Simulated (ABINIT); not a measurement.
Two runs on BaTiO3 (P4mm).

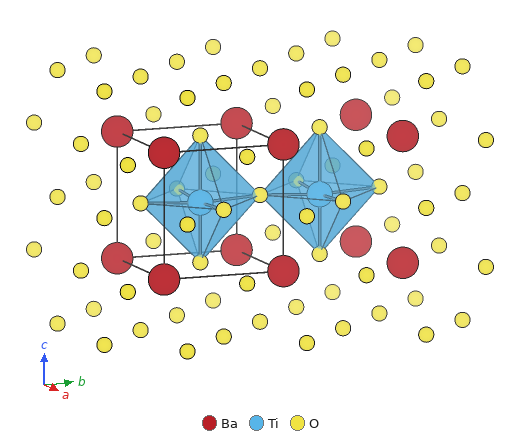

The structure (barium red, titanium blue, oxygen yellow). 1×2×1 cells are drawn. Some periodic images of atoms are drawn too.

The database entry behind the starting cell differs from later determinations by our own check (c/a about 0.6 % short), so it need not match the best structure at ambient conditions.

```xyz
5
Lattice="3.9998 0.0000 0.0000 0.0000 3.9998 0.0000 0.0000 0.0000 4.0180" Properties=species:S:1:pos:R:3 pbc="T T T"
Ba    0.0000    0.0000    0.0000
Ti    1.9999    1.9999    1.9688
O     1.9999    1.9999    0.0763
O     1.9999    0.0000    2.0773
O     0.0000    1.9999    2.0773
```

The cell and positions come from the Crystallography Open Database and are kept as given unless a step says otherwise. Spin-orbit coupling is left out unless a run names it.

The first (ABINIT, G0W0 on PBE, norm-conserving files, 4×4×4 mesh, 118 bands, screening to 130.6 eV, Godby-Needs plasmon pole) moved the gap on the mesh from 1.83 eV to 3.29 eV.

Question: What gap does the second give (ABINIT, evGW0 on PBE, norm-conserving files, 4×4×4 mesh, 118 bands, screening to 130.6 eV, Godby-Needs plasmon pole, carried to self-consistency)?

3.64 eV, that is +0.35 eV from the first. Updating the levels in G widens the gap a little.

The 4×4×4 mesh is coarse for this cell, which bears on the long-range parts of exchange and screening.

The many-body steps are scalar-relativistic: spin-orbit coupling is not in them.

Measured cost of this study's runs, whether or not they are used above (ABINIT, PBE, BaTiO3, 5 atoms, cutoff 38 Ha), all on 8 MPI ranks of Arm Neoverse N1, shared host:

| run | k-mesh | bands | screening cutoff | frequencies | runs | wall time |
| --- | --- | --- | --- | --- | --- | --- |
| SCF | 6×6×6 | – | – | – | 1 | 66 s |
| states at fixed density | 4×4×4 | 128 | – | – | 1 | 1.7 min |
| screening | 4×4×4 | 118 | 4.8 Ha | plasmon pole | 1 | 3 min |
| G0W0 self-energy | 4×4×4 | 118 | 4.8 Ha | plasmon pole | 1 | 18 s |
| evGW0 self-energy, one cycle | 4×4×4 | 118 | 4.8 Ha | plasmon pole | 4 | 8.1 to 8.2 min each |

Each time is that of one step. Some steps read the files of earlier runs, which need not all be listed here.

[Paths, hosts, dates, memory and timing lines, banners, echoed tables and standing remarks are left out of the program output.]

[Logs are printed without paths, hosts, clocks, repeated set-up lines and the standing remarks that a program may print on its own settings, such as how far it seeks lower states.]

[Runs of the session that timed out or met a known fault of the program may be left out.]

[Hosts, paths, dates, database ids (printed as entryN), source tags and the programs' standing remarks are cut or masked in the printed files.]

[G0W0 gaps are taken among the corrected bands and points alone; a level outside them can change the order at an edge.]

[Where the unnamed code stands beside ABINIT at settings called matched, ABINIT's density can come from a denser mesh and the files from another edition; pairs whose starting gaps differed by over 0.03 eV were left out, so agreement reads better than it is.]
